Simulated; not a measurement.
**Cs2PdF6: single-point calculation**

- system: Cs2PdF6 (9 atoms in the cell)
- method: DFT PBEsol, scalar-relativistic, plane waves, PAW, no spin polarisation

The structure derives from an entry of the Crystallography Open Database. Figures and captions count atoms from 1; the log counts them from 0 in places.

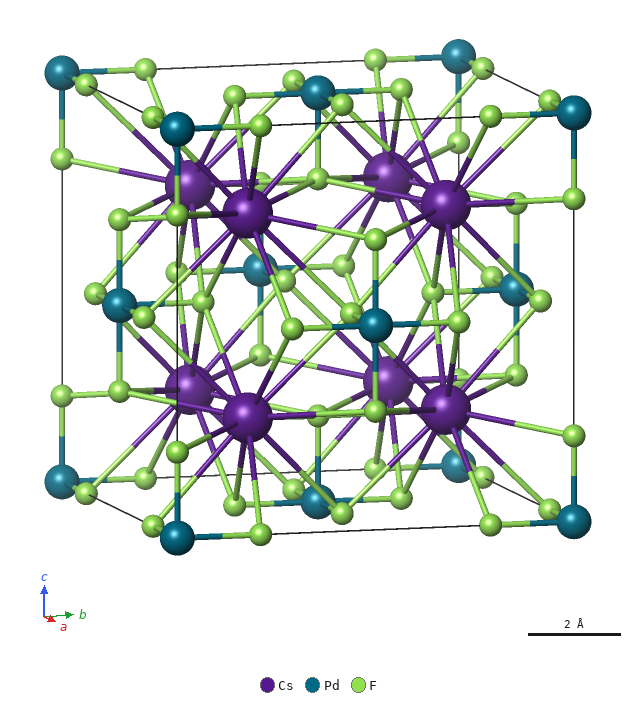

**Figure 1.** The structure as given in the input (ball-and-stick view of the cell 4 times as large as that of the calculation, set on its symmetry axes, seen slightly off an axis). An atom can appear more than once, as a periodic image.

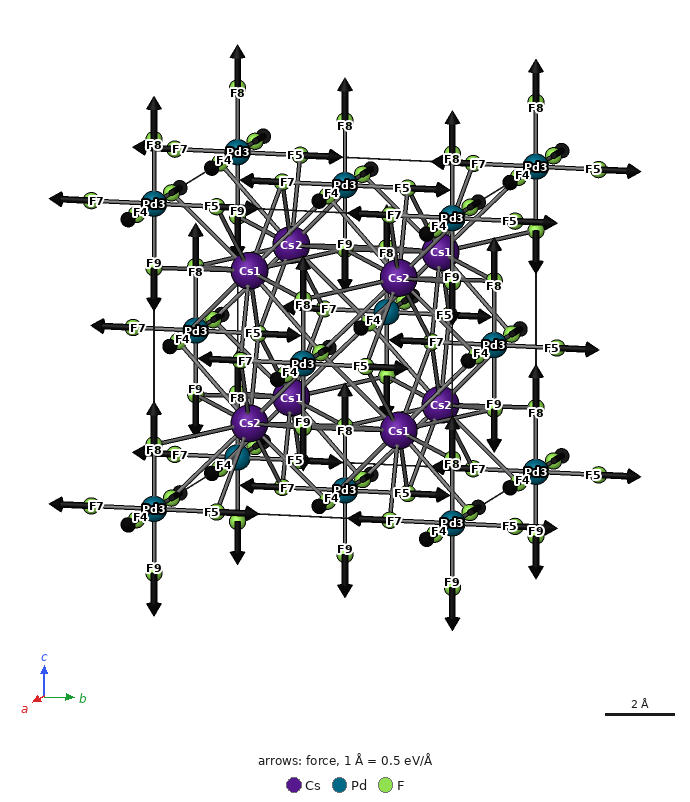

**Figure 2.** Forces on the atoms as black arrows (ball-and-stick view of the cell 4 times as large as that of the calculation, set on its symmetry axes, seen slightly off an axis; bonded neighbours outside the cell are drawn too; atoms are numbered from 1 in the order of the input). The largest act on all 6 F atoms (0.65 eV/Å). The geometry is not a stationary point of this energy.

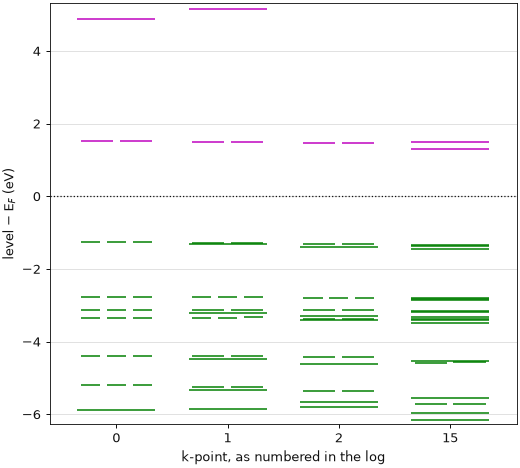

**Figure 3.** Kohn–Sham levels near the Fermi level (dotted) at the few k-points that the log prints; levels within 0.02 eV of each other stand side by side. Among these points the highest filled and lowest empty levels are 2.58 eV apart; the gap on the full mesh, 2.53 eV, has an edge at a point that isn't printed.

These pictures come from the run below.

The input:
```yaml
crystal:
  lattice:
    - [0.0, 4.5, 4.5]
    - [4.5, 0.0, 4.5]
    - [4.5, 4.5, 0.0]
  atoms:
    - { symbol: Cs, position: [0.25, 0.25, 0.25] }
    - { symbol: Cs, position: [0.75, 0.75, 0.75] }
    - { symbol: Pd, position: [0.0, 0.0, 0.0] }
    - { symbol: F, position: [0.79, 0.21, 0.21] }
    - { symbol: F, position: [0.21, 0.79, 0.21] }
    - { symbol: F, position: [0.21, 0.79, 0.79] }
    - { symbol: F, position: [0.79, 0.21, 0.79] }
    - { symbol: F, position: [0.21, 0.21, 0.79] }
    - { symbol: F, position: [0.79, 0.79, 0.21] }
basis:
  ecutwfc: 420
  fft_grid_basis: typed
kpoints:
  mp_grid: { grid: [6, 6, 6] }
hamiltonian:
  xc: pbesol
  pseudopotentials: { kind: paw }
scf:
  occupations: { method: gaussian, width: 0.05 }
output:
  forces: true
  stress: true
  eigenvalues: true
  bader: true
  write_density: true
  volumetric_format: npy
```

Launched with:
```bash
dft run input.yaml --threads 2 --pin off --max-ram 4096MiB --backend cpu --events-out ev --progress --plain --runs-dir out
```

What the program printed:
```
Engine: dft, aarch64-unknown-linux-gnu
Pseudopotentials: kind: paw
Pseudopotential: Cs, paw, valence charge 9, recommended cutoff 420 eV (normal), Cs.paw
Pseudopotential: Pd, paw, valence charge 18, recommended cutoff 420 eV (normal), Pd.paw
Pseudopotential: F, paw, valence charge 7, recommended cutoff 420 eV (normal), F.paw
Functional definition: PBEsol
  exchange = pbesol_x
  correlation = pbesol_c
Crystal: 9 atoms, lattice volume = 182.250 Å³
Basis set: ecut = 420 eV, 3527 PW (Γ), exchange–correlation on 90×90×90 points (8 copies of the dense FFT grid, shifted against one another)
Bands: 48, of which v1, the nominal top of the filled ones, is band 39 counted from 1 (38 counted from 0)
Symmetry: 48 space group operations
Space group: Fm-3m (ITA 225), of the structure as read, at distance tolerance 5.7e-5 Å
k-points: 16 of 216
Non-local potential: Cs, projectors of the file, l = 0: 3, l = 1: 2, l = 2: 2, l = 3: 2
Non-local potential: Pd, projectors of the file, l = 0: 2, l = 1: 2, l = 2: 2, l = 3: 1
Non-local potential: F, projectors of the file, l = 0: 2, l = 1: 2, l = 2: 1
PAW form: soft (Blöchl's): semilocal exchange-correlation on the pseudo side does not see the compensation charge
PAW frozen core: Cs, regenerated for the run's functional, and the local potential with it (the file was generated under x = pbe(κ = 0.804, μ = 0.2195149727645171), c = pbe(β = 0.06672455060314922))
PAW frozen core: Pd, regenerated for the run's functional, and the local potential with it (the file was generated under x = pbe(κ = 0.804, μ = 0.2195149727645171), c = pbe(β = 0.06672455060314922))
PAW frozen core: F, regenerated for the run's functional, and the local potential with it (the file was generated under x = pbe(κ = 0.804, μ = 0.2195149727645171), c = pbe(β = 0.06672455060314922))
PAW one-centre angular grid: Cs, 194 points (default); XC on 64 Gauss nodes
PAW one-centre angular grid: Pd, 590 points (default); XC on 64 Gauss nodes
PAW one-centre angular grid: F, 110 points (default); XC on 64 Gauss nodes
Initial density: superposition of atomic densities (neutral atoms: chi_scale 0, normalization atom), corrected by the library's trained network
Initial wavefunctions: pseudopotential atomic-orbital guess
Functional: x = pbesol(κ = 0.804, μ = 0.12345679012345678), c = pbesol(β = 0.046)
SCF iter   1: F=—  HF=-22883.553657 eV  |F-HF|=—  |Δ(HF+E_count)|=         —  Δρ=1.04e-2  dr2=1.21e-1  ethr=1.77e-3  ⟨swp⟩=7.5  Hψ=3365  notcnv=0  defer=5
preconditioner: auto → Resta (q_TF=auto, 2.368 Å⁻¹)  ε∞=3.5  [insulator: Δε(μ)=2.527 eV  Ē_g=14.429 eV  σ=0.050 eV  W_gap=1.00  n_scr=50 (ndim 8)  ℏωp=23.0 eV  f_vac=0.185  D(μ)=0.00/eV (n_scr^D=0)  ε∞_Penn≈3.5]
SCF iter   2: F=—  HF=-22883.522979 eV  |F-HF|=—  |Δ(HF+E_count)|=   3.07e-2  Δρ=3.34e-3  dr2=1.56e-2  ethr=1.55e-4  ⟨swp⟩=2.1  Hψ=1561  notcnv=0  defer=31
SCF iter   3: F=—  HF=-22883.520542 eV  |F-HF|=—  |Δ(HF+E_count)|=   2.44e-3  Δρ=1.03e-3  dr2=1.74e-3  ethr=2.00e-5  ⟨swp⟩=2.0  Hψ=1377  notcnv=0  defer=15
automatic band count: iteration 3 solves 47 bands in place of 48: the levels show a gap, and the empty bands left out lie too high to hold charge; the band table lists the bands solved (type scf.n_extra_bands for more)
SCF iter   4: F=—  HF=-22883.520491 eV  |F-HF|=—  |Δ(HF+E_count)|=   5.14e-5  Δρ=4.56e-4  dr2=3.19e-4  ethr=2.23e-6  ⟨swp⟩=2.0  Hψ=771  notcnv=0  defer=15
SCF iter   5: F=—  HF=-22883.520576 eV  |F-HF|=—  |Δ(HF+E_count)|=   8.51e-5  Δρ=6.11e-5  dr2=1.22e-5  ethr=4.09e-7  ⟨swp⟩=3.0  Hψ=1391  notcnv=0  defer=15
SCF iter   6: F=—  HF=-22883.520681 eV  |F-HF|=—  |Δ(HF+E_count)|=   1.05e-4  Δρ=1.97e-5  dr2=1.39e-6  ethr=1.56e-8  ⟨swp⟩=2.4  Hψ=1267  notcnv=0  defer=15
SCF iter   7: F=-22883.520681 eV  HF=-22883.520681 eV  |F-HF|=4.07e-8  |Δ(HF+E_count)|=   2.03e-7  Δρ=3.86e-6  dr2=5.56e-8  ethr=1.28e-10  ⟨swp⟩=6.9  Hψ=3481  notcnv=0
SCF 1 converged in 7 iterations: F = -22883.520681 eV  dr2 = 5.56e-8
  greatest PAW one-centre occupation: 0.998 electrons in one spin orbital (limit 2), on the Pd atom at site 2 (counted from 0), in its partial waves of l = 0
SCF converged after 7 iterations
Free energy (F): -22883.520681 eV
Harris-Foulkes:  -22883.520681 eV  (|F-HF|=4.07e-8)
Internal energy: -22883.520681 eV  (E = F + TS)
E sigma→0 (E₀):  -22883.520681 eV
Fermi energy:    3.826005 eV
--- Per-component energies (eV) ---
  E_band       = -778.623411
  E_kinetic    = 2026.433627
  E_local      = -9690.749844  (includes V_loc(G=0)·N_el)
  E_nonlocal   = 722.902916
  E_hartree    = 3996.245240
  E_xc         = -983.801914
  E_vxc        = -1070.348481  (∫ρ·V_xc dr)
  E_paw        = -14808.383686  (= ΣΔE_a)
  E_vpaw       = -759.357511  (= ΣTr[D̂ρ^β])
  E_aug_tail   = 0.012263  (compensation charges beyond the density's cutoff)
  E_ewald      = -4147.024784
  E_core_change = 0.845500  (= ΣΔE_core)
  E_smearing   = -0.000000  (= −TS)
  E_closure    = -0.000000  (closes the sum)
  Σ components = -22883.520681   (vs F -22883.520681, Δ=0.00e0)
--- Forces (eV/Å), atoms counted from 1 ---
  atom   1  Cs     0.00000000    -0.00000000     0.00000000
  atom   2  Cs     0.00000000    -0.00000000     0.00000000
  atom   3  Pd     0.00000000    -0.00000000    -0.00000000
  atom   4  F      0.64901554     0.00000000     0.00000000
  atom   5  F     -0.00000000     0.64901554    -0.00000000
  atom   6  F     -0.64901554    -0.00000000     0.00000000
  atom   7  F      0.00000000    -0.64901554     0.00000000
  atom   8  F     -0.00000000    -0.00000000     0.64901554
  atom   9  F      0.00000000     0.00000000    -0.64901554
  max |Σ_I F_I| component: 2.22e-16 eV/Å
--- Stress (GPa, compression-positive) ---
        1.941097       0.000000       0.000000
       -0.000000       1.941097       0.000000
        0.000000      -0.000000       1.941097
  P = ⅓ Tr σ = 1.9411 GPa (19.411 kbar)
--- Band table (eV; the first three rows and the last of 16) ---
  k-point 0: bands = ["-82.6747", "-48.3775", "-48.3775", "-48.3775", "-18.9973", "-18.5733", "-18.5733", "-18.3828", "-18.3828", "-18.3828", "-15.6539", "-15.6383", "-3.4082", "-3.4082", "-3.4082", "-3.2055", "-3.2055", "-2.6623", "-2.6623", "-2.6623", "-2.0579", "-1.3780", "-1.3780", "-1.3780", "-0.5707", "-0.5707", "-0.5707", "0.4880", "0.4880", "0.4880", "0.7066", "0.7066", "0.7066", "1.0568", "1.0568", "1.0568", "2.5602", "2.5602", "2.5602", "5.3465", "5.3465", "8.6967", "10.0523", "10.0523", "10.7921", "10.7921", "10.7921"]
  k-point 1: bands = ["-82.6748", "-48.3775", "-48.3775", "-48.3775", "-18.9883", "-18.5749", "-18.5749", "-18.3900", "-18.3815", "-18.3815", "-15.6565", "-15.6439", "-3.3546", "-3.3546", "-3.2749", "-3.2219", "-3.2219", "-2.6519", "-2.6519", "-2.6168", "-2.0261", "-1.4986", "-1.4289", "-1.4289", "-0.6375", "-0.5751", "-0.5751", "0.4827", "0.4827", "0.4991", "0.6052", "0.6948", "0.6948", "1.0439", "1.0490", "1.0490", "2.5188", "2.5472", "2.5472", "5.3282", "5.3282", "8.9956", "10.2490", "10.2490", "10.8268", "10.9803", "10.9803"]
  k-point 2: bands = ["-82.6748", "-48.3775", "-48.3775", "-48.3775", "-18.9695", "-18.5778", "-18.5778", "-18.4052", "-18.3788", "-18.3788", "-15.6618", "-15.6551", "-3.3131", "-3.3131", "-3.1440", "-3.1440", "-2.9124", "-2.6805", "-2.6805", "-2.5148", "-1.9704", "-1.8240", "-1.5209", "-1.5209", "-0.7984", "-0.5891", "-0.5891", "0.4265", "0.4546", "0.4546", "0.5231", "0.7028", "0.7028", "1.0173", "1.0241", "1.0241", "2.4376", "2.5220", "2.5220", "5.2931", "5.2931", "9.7388", "10.7865", "10.7865", "10.8471", "11.4427", "11.4427"]
  k-point 15: bands = ["-82.6747", "-48.3775", "-48.3775", "-48.3775", "-18.9472", "-18.5882", "-18.5750", "-18.3978", "-18.3903", "-18.3861", "-15.6681", "-15.6679", "-3.3799", "-3.2471", "-2.8340", "-2.7803", "-2.7775", "-2.7380", "-2.6227", "-2.3171", "-2.1282", "-1.8833", "-1.8791", "-1.7130", "-0.7481", "-0.7386", "-0.7034", "0.3451", "0.4270", "0.4525", "0.5163", "0.6344", "0.6638", "0.9626", "0.9913", "1.0349", "2.3656", "2.4546", "2.4975", "5.1396", "5.3227", "10.6400", "10.7783", "10.9873", "11.0616", "11.4453", "12.3248"]
--- Bader charges: 9 sites ---
  site symbol  charge [e]  shift [e]
     0     Cs      0.9259     0.0000
     1     Cs      0.9259     0.0000
     2     Pd      1.7773     0.0200
     3      F     -0.6049     0.0033
     4      F     -0.6049     0.0033
     5      F     -0.6049     0.0033
     6      F     -0.6049     0.0033
     7      F     -0.6049     0.0033
     8      F     -0.6049     0.0033
  estimated error of the sums over rays = 1.3e-4 e
```

Key numbers:

```json
{"quantity": "outcome", "value": "converged"}
{"quantity": "space group (tolerance 0.01 Å)", "value": "Fm-3m (225)"}
{"quantity": "electrons treated", "value": "78"}
{"quantity": "free energy", "value": "−22883.5207 eV"}
{"quantity": "Fermi energy", "value": "3.826 eV"}
{"quantity": "gap on the k-point mesh", "value": "2.53 eV"}
{"quantity": "pressure", "value": "1.94 GPa"}
{"quantity": "largest force (length of the vector)", "value": "0.649 eV/Å"}
{"quantity": "hardware", "value": "2 threads of Arm Neoverse N1, 98 GiB of memory available, shared host"}
{"quantity": "wall time", "value": "50 s (CPU time 99 s)"}
{"quantity": "peak memory", "value": "0.51 GiB"}
```
